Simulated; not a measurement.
Two G0W0 runs on PtSe2 (layers cut from the bulk crystal).

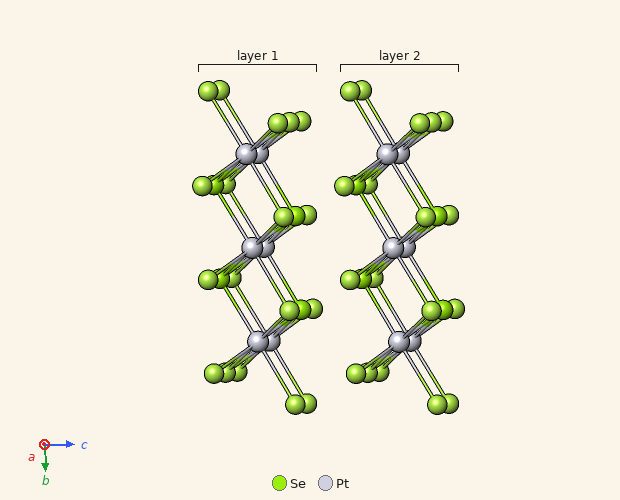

The structure (selenium green, platinum light grey). 1×2×1 cells are drawn. Some periodic images of atoms are drawn too.

The cell holds 6 atoms: 4 Se and 2 Pt. Its edges and angles: a = 3.737 Å, b = 3.737 Å, c = 38.200 Å, α = 90.0°, β = 90.0°, γ = 120.0°. It derives from PtSe2. Regions: layer 1, 3 atoms (2 Se and 1 Pt); layer 2, 3 atoms (2 Se and 1 Pt). Vacuum lies along c.

```xyz
6
Lattice="3.7370 0.0000 0.0000 -1.8685 3.2364 0.0000 0.0000 0.0000 38.2000" Properties=species:S:1:pos:R:3
Se    1.8685    1.0788   15.3453
Pt    0.0000    0.0000   16.6667
Se    0.0000    2.1576   17.9524
Se    1.8685    1.0788   20.2476
Pt    0.0000    0.0000   21.5333
Se    0.0000    2.1576   22.8547
```

The structure was relaxed with PBE-D3(BJ). The runs that relaxed it are not among those shown. Spin-orbit coupling is left out unless a run names it. PAW set soft_2, made with PBE.

The first (start PBE, 6×6×1 mesh, 614 empty bands, screening to 70 eV; 1 × NVIDIA H100 80GB HBM3 (shared by 6 runs) with 3 threads of AMD EPYC 7R13 (Zen 3), shared host) gave, on its mesh: starting gap 0.66 eV, G0W0 gap 1.22 eV, mean of 1 + 4πα/V (set by the cell height) 4.60, 54 s.

**Question.** The second changes empty bands from 614 to 245 and screening cutoff (eV) from 70.0 to 38. What does it give?

It gave: starting gap 0.66 eV, G0W0 gap 1.17 eV, mean of 1 + 4πα/V (set by the cell height) 4.74, 29 s. The G0W0 gap moves by −0.04 eV, +0.00 eV from the start and −0.04 eV from the correction. Σc changes by +0.30 eV at the valence top and +0.26 eV at the conduction bottom, and Σx − Vxc between them by +0.00 eV.

Limits: not at the basis limit; coarse mesh for a sheet; no spin polarisation; d states lean on the start; no spin-orbit coupling.

[Paths, hosts, dates, memory and timing lines, banners, echoed tables and standing remarks are left out of the program output.]

[Logs are printed without paths, hosts, clocks, repeated set-up lines and the standing remarks that a program may print on its own settings, such as how far it seeks lower states.]

[Runs of the session that timed out or met a known fault of the program may be left out.]

[Cells called generated may have been cut or substituted from an entry of the Crystallography Open Database or the Materials Project.]

[Hosts, paths, dates, database ids (printed as entryN), source tags and the programs' standing remarks are cut or masked in the printed files.]
